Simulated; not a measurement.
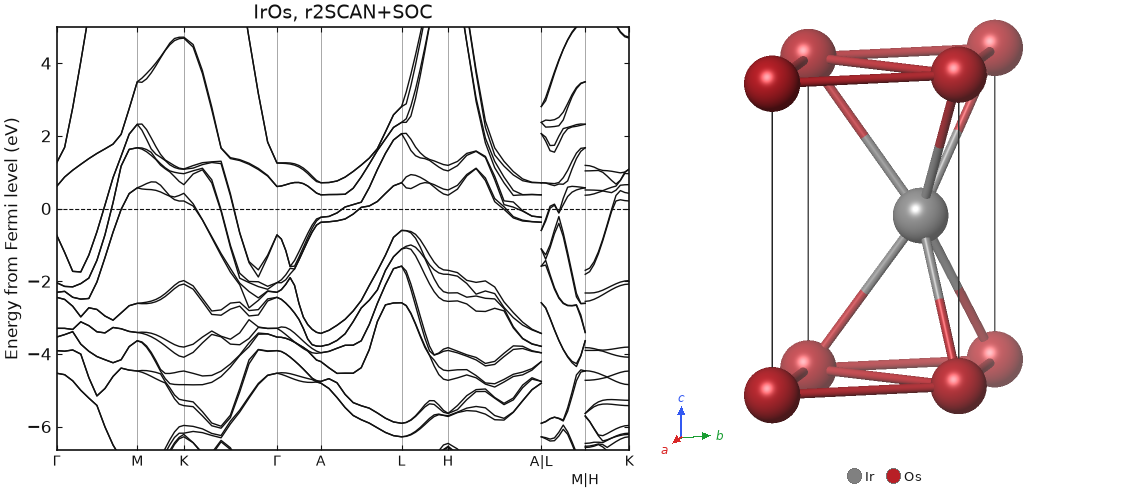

Band structure of IrOs, space group P-6m2, 2 atoms in the cell, IrOs type, beside the structure. Level of theory: DFT r2SCAN, spin-orbit coupling, plane waves, PAW, 10×10×6 k mesh, Gaussian smearing of 0.05 eV. Energies are counted from the Fermi level.

A metal: 6 spinor bands cross the Fermi level along this path (the two partners of a degenerate pair count as two). Bands cross the Fermi level on Γ–M, K–Γ, A–L, H–A, L–M and H–K, and not on M–K, Γ–A and L–H. At H the nearest levels lie 1.70 eV below and 0.37 eV above the Fermi level.

The r2SCAN single point with spin-orbit coupling behind this (2 atoms in its input) needed 51 s on 4 threads of Arm Neoverse V2, with a peak memory of 0.89 GiB. The host was shared with other jobs. The program was a development build.
